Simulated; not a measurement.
# O interstitial in BaO: how the atoms around it move

An O interstitial in BaO, a crystal with space group Fm3̄m: neutral, in a supercell of 55 atoms whose total spin moment was set to 2 μB. The atoms were relaxed with r²SCAN.

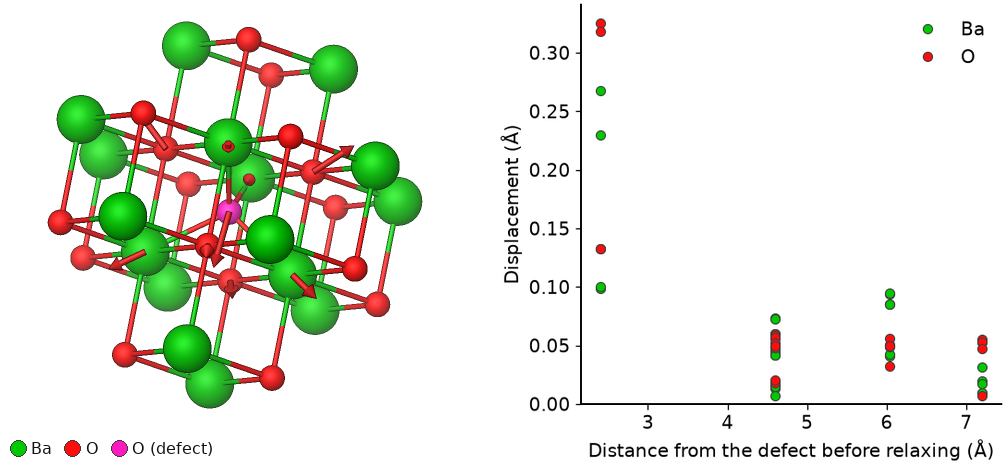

Left: the surroundings of the defect before relaxing, with arrows 4 times as long as the displacements. Right: how far each other atom moves.

The nearest neighbours of the O atom are four O and four Ba. Some of them move toward it and others away: O from 2.40 Å to 2.32–2.98 Å; Ba from 2.40 Å to 2.44–2.54 Å. O itself leaves the site's centre by 0.38 Å. The largest displacement of another atom is 0.33 Å; beyond 5.9 Å, half the shortest distance between a defect and its periodic image, no atom moves by more than 0.10 Å.

The run (relaxation of atoms, r2SCAN, spin-polarised, Ba27O28, 55 atoms, k-mesh 1×1×1, cutoff 500 eV) took 9.9 min on 4 threads of Arm Neoverse V1, shared host.
